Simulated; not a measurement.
## Te_Cl (0) in a 72-atom cell of ZnCl2 (I-42d)

One charge state (0) of a substitutional impurity in ZnCl2 (I-42d), run in a cell of 72 host atoms with 1 Cl taken out and 1 Te put in.

Method: plane-wave PAW DFT, PBEsol; relaxation and single points of a defect supercell.

### Step 1. Set-up

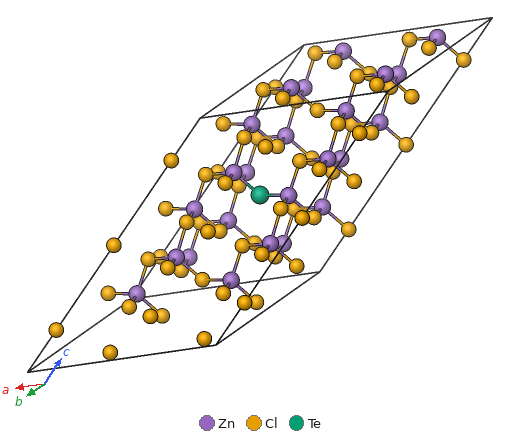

The starting structure, seen from a free direction (zinc purple, chlorine orange, tellurium teal). Bonds to atoms that aren't drawn are left out. Some periodic images of atoms are drawn too.

The cell holds 72 atoms: 24 Zn, 47 Cl and 1 Te. Its edges and angles: a = 12.697 Å, b = 12.697 Å, c = 19.045 Å, α = 127.7°, β = 127.7°, γ = 77.2°. It derives from ZnCl2 (space group I-42d). Nearest the centre at fractional (0.188, 0.448, 0.341): Te11 at 0.00 Å, Zn26 at 2.27 Å, Zn25 at 2.27 Å, Cl27 at 3.65 Å, Cl63 at 3.65 Å, Cl42 at 3.65 Å, Cl30 at 3.65 Å, Cl28 at 3.79 Å.

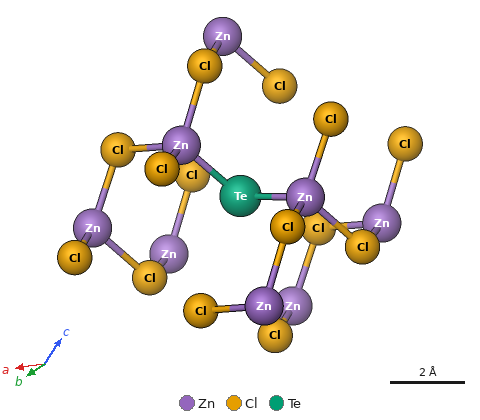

The atoms within 5 Å of the centre.

The host's dielectric constants go in as inputs: (2.95, 2.95, 3.06) for the electrons alone, (4.67, 4.67, 6.19) with the ions, computed on the host (DFPT, PBEsol).

The cell's shortest repeat is 12.7 Å.

Spin is on, and the cell's moment is fixed at 1 μB.

### Step 2. Relaxing the atoms, PBEsol

Each atom starts 0.05 Å or so off its site in a random direction. Forces are taken at one point at (¼, ¼, ¼). The electron count is odd, so at least one spin is unpaired; this run locks the moment at 1 μB.

File q0_M1.relax/input.yaml:

```yaml
crystal:
  lattice:
    - [-5.59994507, 5.59994507, 9.92403999]
    - [5.59994507, -5.59994507, 9.92403999]
    - [8.3999176, 8.3999176, -14.88605998]
  atoms:
    - { symbol: Zn, position: [0.375, 0.125, 0.16666667] }
    - { symbol: Zn, position: [0.0, 0.0, 0.0] }
    - { symbol: Cl, position: [0.05164245, 0.0625, 0.1594283] }
    - { symbol: Cl, position: [0.4375, 0.17664245, 0.32609497] }
    - { symbol: Cl, position: [0.1875, 0.44835755, 0.00723837] }
    - { symbol: Cl, position: [0.32335755, 0.3125, 0.17390503] }
    - { symbol: Zn, position: [0.375, 0.125, 0.5] }
    - { symbol: Zn, position: [0.0, 0.0, 0.33333333] }
    - { symbol: Cl, position: [0.05164245, 0.0625, 0.49276163] }
    - { symbol: Cl, position: [0.4375, 0.17664245, 0.6594283] }
    - { symbol: Te, position: [0.1875, 0.44835755, 0.3405717] }
    - { symbol: Cl, position: [0.32335755, 0.3125, 0.50723837] }
    - { symbol: Zn, position: [0.375, 0.125, 0.83333333] }
    - { symbol: Zn, position: [0.0, 0.0, 0.66666667] }
    - { symbol: Cl, position: [0.05164245, 0.0625, 0.82609497] }
    - { symbol: Cl, position: [0.4375, 0.17664245, 0.99276163] }
    - { symbol: Cl, position: [0.1875, 0.44835755, 0.67390503] }
    - { symbol: Cl, position: [0.32335755, 0.3125, 0.8405717] }
    - { symbol: Zn, position: [0.375, 0.625, 0.16666667] }
    - { symbol: Zn, position: [0.0, 0.5, 0.0] }
    - { symbol: Cl, position: [0.05164245, 0.5625, 0.1594283] }
    - { symbol: Cl, position: [0.4375, 0.67664245, 0.32609497] }
    - { symbol: Cl, position: [0.1875, 0.94835755, 0.00723837] }
    - { symbol: Cl, position: [0.32335755, 0.8125, 0.17390503] }
    - { symbol: Zn, position: [0.375, 0.625, 0.5] }
    - { symbol: Zn, position: [0.0, 0.5, 0.33333333] }
    - { symbol: Cl, position: [0.05164245, 0.5625, 0.49276163] }
    - { symbol: Cl, position: [0.4375, 0.67664245, 0.6594283] }
    - { symbol: Cl, position: [0.1875, 0.94835755, 0.3405717] }
    - { symbol: Cl, position: [0.32335755, 0.8125, 0.50723837] }
    - { symbol: Zn, position: [0.375, 0.625, 0.83333333] }
    - { symbol: Zn, position: [0.0, 0.5, 0.66666667] }
    - { symbol: Cl, position: [0.05164245, 0.5625, 0.82609497] }
    - { symbol: Cl, position: [0.4375, 0.67664245, 0.99276163] }
    - { symbol: Cl, position: [0.1875, 0.94835755, 0.67390503] }
    - { symbol: Cl, position: [0.32335755, 0.8125, 0.8405717] }
    - { symbol: Zn, position: [0.875, 0.125, 0.16666667] }
    - { symbol: Zn, position: [0.5, 0.0, 0.0] }
    - { symbol: Cl, position: [0.55164245, 0.0625, 0.1594283] }
    - { symbol: Cl, position: [0.9375, 0.17664245, 0.32609497] }
    - { symbol: Cl, position: [0.6875, 0.44835755, 0.00723837] }
    - { symbol: Cl, position: [0.82335755, 0.3125, 0.17390503] }
    - { symbol: Zn, position: [0.875, 0.125, 0.5] }
    - { symbol: Zn, position: [0.5, 0.0, 0.33333333] }
    - { symbol: Cl, position: [0.55164245, 0.0625, 0.49276163] }
    - { symbol: Cl, position: [0.9375, 0.17664245, 0.6594283] }
    - { symbol: Cl, position: [0.6875, 0.44835755, 0.3405717] }
    - { symbol: Cl, position: [0.82335755, 0.3125, 0.50723837] }
    - { symbol: Zn, position: [0.875, 0.125, 0.83333333] }
    - { symbol: Zn, position: [0.5, 0.0, 0.66666667] }
    - { symbol: Cl, position: [0.55164245, 0.0625, 0.82609497] }
    - { symbol: Cl, position: [0.9375, 0.17664245, 0.99276163] }
    - { symbol: Cl, position: [0.6875, 0.44835755, 0.67390503] }
    - { symbol: Cl, position: [0.82335755, 0.3125, 0.8405717] }
    - { symbol: Zn, position: [0.875, 0.625, 0.16666667] }
    - { symbol: Zn, position: [0.5, 0.5, 0.0] }
    - { symbol: Cl, position: [0.55164245, 0.5625, 0.1594283] }
    - { symbol: Cl, position: [0.9375, 0.67664245, 0.32609497] }
    - { symbol: Cl, position: [0.6875, 0.94835755, 0.00723837] }
    - { symbol: Cl, position: [0.82335755, 0.8125, 0.17390503] }
    - { symbol: Zn, position: [0.875, 0.625, 0.5] }
    - { symbol: Zn, position: [0.5, 0.5, 0.33333333] }
    - { symbol: Cl, position: [0.55164245, 0.5625, 0.49276163] }
    - { symbol: Cl, position: [0.9375, 0.67664245, 0.6594283] }
    - { symbol: Cl, position: [0.6875, 0.94835755, 0.3405717] }
    - { symbol: Cl, position: [0.82335755, 0.8125, 0.50723837] }
    - { symbol: Zn, position: [0.875, 0.625, 0.83333333] }
    - { symbol: Zn, position: [0.5, 0.5, 0.66666667] }
    - { symbol: Cl, position: [0.55164245, 0.5625, 0.82609497] }
    - { symbol: Cl, position: [0.9375, 0.67664245, 0.99276163] }
    - { symbol: Cl, position: [0.6875, 0.94835755, 0.67390503] }
    - { symbol: Cl, position: [0.82335755, 0.8125, 0.8405717] }
  host:
    repeats: [2, 2, 3]
    atoms:
      - { symbol: Zn, position: [0.75, 0.25, 0.5] }
      - { symbol: Zn, position: [0.0, 0.0, 0.0] }
      - { symbol: Cl, position: [0.1032849, 0.125, 0.4782849] }
      - { symbol: Cl, position: [0.875, 0.3532849, 0.9782849] }
      - { symbol: Cl, position: [0.375, 0.8967151, 0.0217151] }
      - { symbol: Cl, position: [0.6467151, 0.625, 0.5217151] }
basis:
  ecutwfc: 420
  xc_grid: 2
hamiltonian:
  xc: pbesol
kpoints:
  mp_grid: { grid: [1, 1, 1], shift: [0.25, 0.25, 0.25] }
magnetization:
  spin_polarized: true
  initial_magnetization: 1
  spin_locking: { lock_magnetization: hard }
scf:
  occupations: { method: fixed }
  max_iter: 100
output:
  forces: true
  charged_corrections:
    epsilon: [2.95, 2.95, 3.06]
    static_epsilon: [4.67, 4.67, 6.19]
    defect_position: [0.1875, 0.446186, 0.339124]
relax:
  f_tol: 0.03
  max_steps: 80
  random_displacement: { amplitude: 0.05, seed: 3610 }
checkpoint:
  write: "../q0_M1.relax.run"
  compress: false
  write_wavefunctions: true
  write_every: 100000
```

Started as:

```bash
dft run input.yaml --threads 4 --pin off --max-ram 6594MiB --backend cpu --events-out ev --progress --plain --runs-dir out
```

Numbers of over 12 decimals in the logs are rounded to 6 here.

Output:

```text
[... repeated set-up lines and file paths are left out, and long positions are rounded to six places ...]
Engine: dft, aarch64-unknown-linux-gnu
Pseudopotentials: kind: paw
Pseudopotential: Zn, paw, valence charge 12, recommended cutoff 420 eV (normal), Zn.paw
Pseudopotential: Cl, paw, valence charge 7, recommended cutoff 420 eV (normal), Cl.paw
Pseudopotential: Te, paw, valence charge 16, recommended cutoff 420 eV (normal), Te.paw
Functional definition: PBEsol
  exchange = pbesol_x
  correlation = pbesol_c
Crystal: 72 atoms, lattice volume = 1867.271 Å³
Basis set: ecut = 420 eV, 36509 PW (Γ), exchange–correlation on 180×180×256 points (8 copies of the dense FFT grid, shifted against one another)
Bands: 389, of which v1, the nominal top of the filled ones, is band 317 counted from 1 (316 counted from 0)
Symmetry: 1 space group operations
k-points: 1
Non-local potential: Zn, projectors of the file, l = 0: 2, l = 1: 2, l = 2: 3, l = 3: 1
Non-local potential: Cl, projectors of the file, l = 0: 2, l = 1: 2, l = 2: 2
Non-local potential: Te, projectors of the file, l = 0: 2, l = 1: 2, l = 2: 2, l = 3: 2
PAW form: soft (Blöchl's): semilocal exchange-correlation on the pseudo side does not see the compensation charge
PAW frozen core: Zn, regenerated for the run's functional, and the local potential with it (the file was generated under x = pbe(κ = 0.804, μ = 0.219515), c = pbe(β = 0.066725))
PAW frozen core: Cl, regenerated for the run's functional, and the local potential with it (the file was generated under x = pbe(κ = 0.804, μ = 0.219515), c = pbe(β = 0.066725))
PAW frozen core: Te, regenerated for the run's functional, and the local potential with it (the file was generated under x = pbe(κ = 0.804, μ = 0.219515), c = pbe(β = 0.066725))
PAW one-centre angular grid: Zn, 590 points (default); XC on 64 Gauss nodes
PAW one-centre angular grid: Cl, 110 points (default); XC on 64 Gauss nodes
PAW one-centre angular grid: Te, 590 points (default); XC on 64 Gauss nodes
Initial density: superposition of atomic densities (chi_scale 0.1, normalization cell, long waves kept (reshape's long-wave potential 0.49 eV rms))
Starting moments: Σ|m| = 1 μB on 72 of 72 sites
Initial wavefunctions: pseudopotential atomic-orbital guess
Functional: x = pbesol(κ = 0.804, μ = 0.123457), c = pbesol(β = 0.046)
SCF iter   1: F=—  HF=-135611.186502 eV  |F-HF|=—  |Δ(HF+E_count)|=         —  Δρ=3.52e-2 (↑3.37e-2 ↓3.52e-2)  dr2=9.91e1  dr2_m=7.22e-2  M=1.000 μB ∫|m|=1.030 μB  β_m=0.30  ethr=3.10e-3  ⟨swp⟩=6.0  Hψ=2686  notcnv=0  defer=136
preconditioner: auto → Resta (q_TF=auto, 2.278 Å⁻¹)  ε∞=3.7  [insulator: Δε(μ)=0.026 eV  Ē_g=12.970 eV  n_scr=374 (ndim 8)  ℏωp=21.4 eV  f_vac=0.103  ε∞_Penn≈3.7]
spin=Collinear: Resta preconditioning applied to the charge; magnetization (m = ρ↑ − ρ↓) channel mixes plain (no charge-response kernel on spin).
SCF iter   2: F=—  HF=-135586.827147 eV  |F-HF|=—  |Δ(HF+E_count)|=    2.44e1  Δρ=1.66e-2 (↑1.59e-2 ↓1.66e-2)  dr2=3.01e1  dr2_m=1.79e-2  M=1.000 μB ∫|m|=1.033 μB  β_m=0.42  ethr=3.10e-3  ⟨swp⟩=3.0  Hψ=1389  notcnv=0  defer=139
SCF iter   3: F=—  HF=-135578.293601 eV  |F-HF|=—  |Δ(HF+E_count)|=    8.53e0  Δρ=6.57e-3 (↑4.93e-3 ↓6.57e-3)  dr2=2.41e0  dr2_m=1.10e-1  M=1.000 μB ∫|m|=1.102 μB  β_m=0.46  ethr=3.10e-3  ⟨swp⟩=2.5  Hψ=1385  notcnv=0  defer=140
SCF iter   4: F=—  HF=-135577.687987 eV  |F-HF|=—  |Δ(HF+E_count)|=   6.06e-1  Δρ=2.96e-3 (↑1.94e-3 ↓2.96e-3)  dr2=4.34e-1  dr2_m=3.26e-2  M=1.000 μB ∫|m|=1.082 μB  β_m=0.63  ethr=3.80e-4  ⟨swp⟩=2.0  Hψ=1483  notcnv=0  defer=141
SCF iter   5: F=—  HF=-135577.821013 eV  |F-HF|=—  |Δ(HF+E_count)|=   1.33e-1  Δρ=1.08e-3 (↑8.96e-4 ↓1.08e-3)  dr2=4.99e-2  dr2_m=2.25e-3  M=1.000 μB ∫|m|=1.074 μB  β_m=0.82  ethr=6.86e-5  ⟨swp⟩=3.0  Hψ=1545  notcnv=0  defer=141
SCF iter   6: F=—  HF=-135577.875856 eV  |F-HF|=—  |Δ(HF+E_count)|=   5.48e-2  Δρ=7.98e-4 (↑7.63e-4 ↓7.98e-4)  dr2=2.76e-2  dr2_m=7.77e-5  M=1.000 μB ∫|m|=1.073 μB  β_m=0.64  ethr=7.88e-6  ⟨swp⟩=3.0  Hψ=1485  notcnv=0  defer=141
SCF iter   7: F=—  HF=-135577.861190 eV  |F-HF|=—  |Δ(HF+E_count)|=   1.47e-2  Δρ=1.43e-4 (↑1.35e-4 ↓1.43e-4)  dr2=1.49e-3  dr2_m=7.00e-6  M=1.000 μB ∫|m|=1.074 μB  β_m=0.65  ethr=4.36e-6  ⟨swp⟩=2.0  Hψ=1175  notcnv=0  defer=141
SCF iter   8: F=—  HF=-135577.863698 eV  |F-HF|=—  |Δ(HF+E_count)|=   2.51e-3  Δρ=5.98e-5 (↑5.98e-5 ↓5.92e-5)  dr2=3.32e-4  dr2_m=7.43e-7  M=1.000 μB ∫|m|=1.074 μB  β_m=0.82  ethr=2.36e-7  ⟨swp⟩=2.0  Hψ=1172  notcnv=0  defer=141
SCF iter   9: F=—  HF=-135577.864435 eV  |F-HF|=—  |Δ(HF+E_count)|=   7.37e-4  Δρ=3.67e-5 (↑3.47e-5 ↓3.67e-5)  dr2=6.98e-5  dr2_m=1.19e-7  M=1.000 μB ∫|m|=1.074 μB  β_m=0.70  ethr=5.25e-8  ⟨swp⟩=2.0  Hψ=1265  notcnv=0  defer=141
SCF iter  10: F=-135577.864440 eV  HF=-135577.864447 eV  |F-HF|=6.96e-6  |Δ(HF+E_count)|=   1.15e-5  Δρ=1.59e-5 (↑1.48e-5 ↓1.59e-5)  dr2=1.10e-5  dr2_m=1.42e-7  M=1.000 μB ∫|m|=1.074 μB  ethr=3.55e-9  ⟨swp⟩=4.0  Hψ=2549  notcnv=0
SCF 1 converged in 10 iterations: F = -135577.864440 eV  dr2 = 1.10e-5
  greatest PAW one-centre occupation: 0.999 electrons in one spin orbital (limit 2), on the Te atom at site 10 (counted from 0), in its partial waves of l = 2
relax step   1: F+E_penalty+E_count = -135577.86444005 eV  Δ(F+E_penalty+E_count) = +0.000e0 eV  max|allowed force component| = 4.377e0 eV/Å  Δτ_max = 0.0000 Å  (10 SCF iters, dr2 threshold 2.25e-5 eV, accepted)
[... the SCF cycles and remarks between the steps are left out from here to the last step ...]
relax step   2: F+E_penalty+E_count = -135578.95879991 eV  Δ(F+E_penalty+E_count) = -1.094e0 eV  max|allowed force component| = 1.379e0 eV/Å  Δτ_max = 0.1966 Å  (6 SCF iters, dr2 threshold 1.00e-4 eV, accepted)
relax step   3: F+E_penalty+E_count = -135579.37250011 eV  Δ(F+E_penalty+E_count) = -4.137e-1 eV  max|allowed force component| = 1.204e-1 eV/Å  Δτ_max = 0.2000 Å  (6 SCF iters, dr2 threshold 1.00e-4 eV, accepted)
relax step   4: F+E_penalty+E_count = -135579.38526711 eV  Δ(F+E_penalty+E_count) = -1.277e-2 eV  max|allowed force component| = 8.565e-2 eV/Å  Δτ_max = 0.1133 Å  (9 SCF iters, dr2 threshold 9.07e-7 eV, accepted)
relax step   5: F+E_penalty+E_count = -135579.40513629 eV  Δ(F+E_penalty+E_count) = -1.987e-2 eV  max|allowed force component| = 5.149e-2 eV/Å  Δτ_max = 0.0501 Å  (9 SCF iters, accepted)
relax step   6: F+E_penalty+E_count = -135579.40761292 eV  Δ(F+E_penalty+E_count) = -2.477e-3 eV  max|allowed force component| = 4.711e-2 eV/Å  Δτ_max = 0.0283 Å  (7 SCF iters, dr2 threshold 9.58e-7 eV, accepted)
SCF iter   1: F=—  HF=-135579.408378 eV  |F-HF|=—  |Δ(HF+E_count)|=         —  Δρ=4.26e-4 (↑2.49e-4 ↓4.26e-4)  dr2=8.82e-3  dr2_m=4.73e-4  M=1.000 μB ∫|m|=1.080 μB  β_m=0.30  ethr=5.14e-6  ⟨swp⟩=5.5  Hψ=1753  notcnv=0  defer=141
SCF iter   2: F=—  HF=-135579.407064 eV  |F-HF|=—  |Δ(HF+E_count)|=   1.31e-3  Δρ=2.67e-4 (↑1.55e-4 ↓2.67e-4)  dr2=3.03e-3  dr2_m=2.34e-4  M=1.000 μB ∫|m|=1.080 μB  β_m=0.51  ethr=1.39e-6  ⟨swp⟩=2.5  Hψ=1481  notcnv=0  defer=141
SCF iter   3: F=—  HF=-135579.406709 eV  |F-HF|=—  |Δ(HF+E_count)|=   3.55e-4  Δρ=4.41e-5 (↑4.03e-5 ↓4.41e-5)  dr2=4.08e-5  dr2_m=1.46e-5  M=1.000 μB ∫|m|=1.080 μB  β_m=0.70  ethr=4.78e-7  ⟨swp⟩=3.0  Hψ=1282  notcnv=0  defer=136
SCF iter   4: F=—  HF=-135579.408088 eV  |F-HF|=—  |Δ(HF+E_count)|=   1.38e-3  Δρ=8.90e-6 (↑7.70e-6 ↓8.90e-6)  dr2=4.08e-6  dr2_m=3.54e-7  M=1.000 μB ∫|m|=1.080 μB  β_m=0.79  ethr=6.45e-9  ⟨swp⟩=3.0  Hψ=1805  notcnv=0  defer=136
SCF iter   5: F=—  HF=-135579.408090 eV  |F-HF|=—  |Δ(HF+E_count)|=   2.04e-6  Δρ=7.34e-6 (↑6.98e-6 ↓7.34e-6)  dr2=2.49e-6  dr2_m=2.85e-8  M=1.000 μB ∫|m|=1.080 μB  β_m=0.63  ethr=6.45e-10  ⟨swp⟩=2.5  Hψ=1540  notcnv=0  defer=136
SCF iter   6: F=—  HF=-135579.408089 eV  |F-HF|=—  |Δ(HF+E_count)|=   1.28e-6  Δρ=1.57e-6 (↑1.30e-6 ↓1.57e-6)  dr2=2.23e-7  dr2_m=7.77e-9  M=1.000 μB ∫|m|=1.080 μB  β_m=0.79  ethr=3.93e-10  ⟨swp⟩=2.0  Hψ=1171  notcnv=0  defer=136
SCF iter   7: F=-135579.408089 eV  HF=-135579.408089 eV  |F-HF|=7.04e-9  |Δ(HF+E_count)|=   8.86e-8  Δρ=5.44e-7 (↑5.44e-7 ↓4.97e-7)  dr2=3.82e-8  dr2_m=5.26e-10  M=1.000 μB ∫|m|=1.080 μB  ethr=1.58e-11  ⟨swp⟩=4.0  Hψ=2581  notcnv=0
SCF 7 converged in 7 iterations: F = -135579.408089 eV  dr2 = 3.82e-8
relax step   7: F+E_penalty+E_count = -135579.40808927 eV  Δ(F+E_penalty+E_count) = -4.763e-4 eV  max|allowed force component| = 1.264e-2 eV/Å  Δτ_max = 0.0306 Å  (7 SCF iters, accepted)
NSCF: frozen V_eff on 1 k-points
the band table was solved once a step of the walk had ended and its energy, with any forces and stress, was formed, with the checks that follow a solve (3215 applications of the Hamiltonian). They found nothing against the state; [...]
SCF converged after 7 iterations
Stability checked in part: among states of this total moment the steps that led to this state did not find it unstable. No probe was made; neither looks for a lower state of another moment (fixed_total_moment; see scf.lower_state_search)
Magnetization: 1.0000 μB (317.0000 up, 316.0000 down)
Absolute magnetization: 1.0846 μB (∫|ρ↑−ρ↓|, with the PAW one-centre terms)
Spin contamination: 0.0029 ħ² per cell (⟨S²⟩ above its minimum at these occupations)
Per-site moments (μB) at R_I (Å): [(0.000123863, 0.933076), (9.932683177511576e-5, 0.932981), (0.010028, 0.935872), [... 69 left out ...]
Free energy (F): -135579.408089 eV
Harris-Foulkes:  -135579.408089 eV  (|F-HF|=7.04e-9)
Internal energy: -135579.408089 eV  (E = F + TS)
E sigma→0 (E₀):  -135579.408089 eV
Fermi energy:    2.092979 (↑ 2.049654, ↓ 2.092979) eV
--- Per-component energies (eV) ---
  E_band       = -2469.365520
  E_kinetic    = 10864.277740
  E_local      = -70637.529884  (includes V_loc(G=0)·N_el)
  E_nonlocal   = 15898.116677
  E_hartree    = 29145.868860
  E_xc         = -8320.147293
  E_vxc        = -7016.350089  (∫ρ·V_xc dr)
  E_paw        = -77796.047224  (= ΣΔE_a)
  E_vpaw       = -9869.613318  (= ΣTr[D̂ρ^β])
  E_aug_tail   = -0.004605  (compensation charges beyond the density's cutoff)
  E_ewald      = -34757.140003
  E_core_change = 23.197642  (= ΣΔE_core)
  E_smearing   = -0.000000  (= −TS)
  E_closure    = 0.000000  (closes the sum)
  Σ components = -135579.408089   (vs F -135579.408089, Δ=0.00e0)
--- Forces (eV/Å), atoms counted from 1 ---
  atom   1  Zn    -0.00209128    -0.00158080     0.00492967
  atom   2  Zn    -0.00111167    -0.00309060     0.00221209
  [... 3 atoms left out ...]
  atom   6  Cl     0.00065290     0.00388206     0.00256368
  [... 4 atoms left out ...]
  atom  11  Te    -0.01263574     0.00740798    -0.00691154
  [... 13 atoms left out ...]
  atom  25  Zn     0.00664509     0.00216831     0.00250413
  atom  26  Zn     0.01067527    -0.00600588    -0.00473346
  atom  27  Cl    -0.00130884    -0.00132309     0.00128257
  atom  28  Cl    -0.00387074    -0.00334306     0.00070394
  [... 1 atom left out ...]
  atom  30  Cl    -0.00337493     0.00034661    -0.00211683
  [... 11 atoms left out ...]
  atom  42  Cl     0.00153106     0.00167841     0.00175533
  [... 15 atoms left out ...]
  atom  58  Cl    -0.00117945     0.00088184    -0.00207799
  [... 4 atoms left out ...]
  atom  63  Cl     0.00275111    -0.00071247    -0.00242609
  [... 9 atoms left out ...]
  max |Σ_I F_I| component: 1.04e-4 eV/Å
--- Band table (eV) ---
  k-point 0 ↑: bands = ["-33.2832", "-33.2198", "-33.1886", "-32.9944", [... 381 left out ...] "9.9052", "9.9139", "9.9461", "9.9793"]
  k-point 0 ↓: bands = ["-33.1155", "-33.0883", "-33.0579", "-32.9662", [... 381 left out ...] "9.9151", "9.9203", "9.9572", "9.9978"]
--- Relaxed structure (7 steps of the walk, 7 accepted, 0 SCFs on fresh bases) ---
  F+E_penalty+E_count = -135579.40808927 eV   max|allowed force component| = 1.264e-2 eV/Å
  atoms:
    - { symbol: Zn, position: [0.377603, 0.129435, 0.169129] }
    - { symbol: Zn, position: [-0.002325, 6.924521028743168e-5, 0.001074] }
    [... 3 atoms left out ...]
    - { symbol: Cl, position: [0.336295, 0.319126, 0.178214] }
    [... 4 atoms left out ...]
    - { symbol: Te, position: [0.188718, 0.406670, 0.312095] }
    [... 13 atoms left out ...]
    - { symbol: Zn, position: [0.380550, 0.621382, 0.497830] }
    - { symbol: Zn, position: [-0.004197, 0.489905, 0.326189] }
    - { symbol: Cl, position: [0.054468, 0.561979, 0.491991] }
    - { symbol: Cl, position: [0.447581, 0.681535, 0.662504] }
    [... 1 atom left out ...]
    - { symbol: Cl, position: [0.326489, 0.813368, 0.508777] }
    [... 11 atoms left out ...]
    - { symbol: Cl, position: [0.803719, 0.308941, 0.171850] }
    [... 15 atoms left out ...]
    - { symbol: Cl, position: [0.927486, 0.670209, 0.322395] }
    [... 4 atoms left out ...]
    - { symbol: Cl, position: [0.573306, 0.582449, 0.506319] }
    [... 9 atoms left out ...]
```

The job ended after 10 min (4 threads of Arm Neoverse V2, shared host; peak memory 4.8 GiB).

(Part 1 of 3 ends here.)

[Logs are printed without paths, hosts, clocks, repeated set-up lines and the standing remarks that a program may print on its own settings, such as how far it seeks lower states.]

[Hosts, paths, dates, database ids (printed as entryN), source tags and the programs' standing remarks are cut or masked in the printed files.]

[A defect's name tells the site on which it was built; relaxed atoms can leave that site.]

[For some hosts the program warned that the k-mesh of the response run may be too coarse for force constants and the static dielectric constant; such warnings are not shown here.]
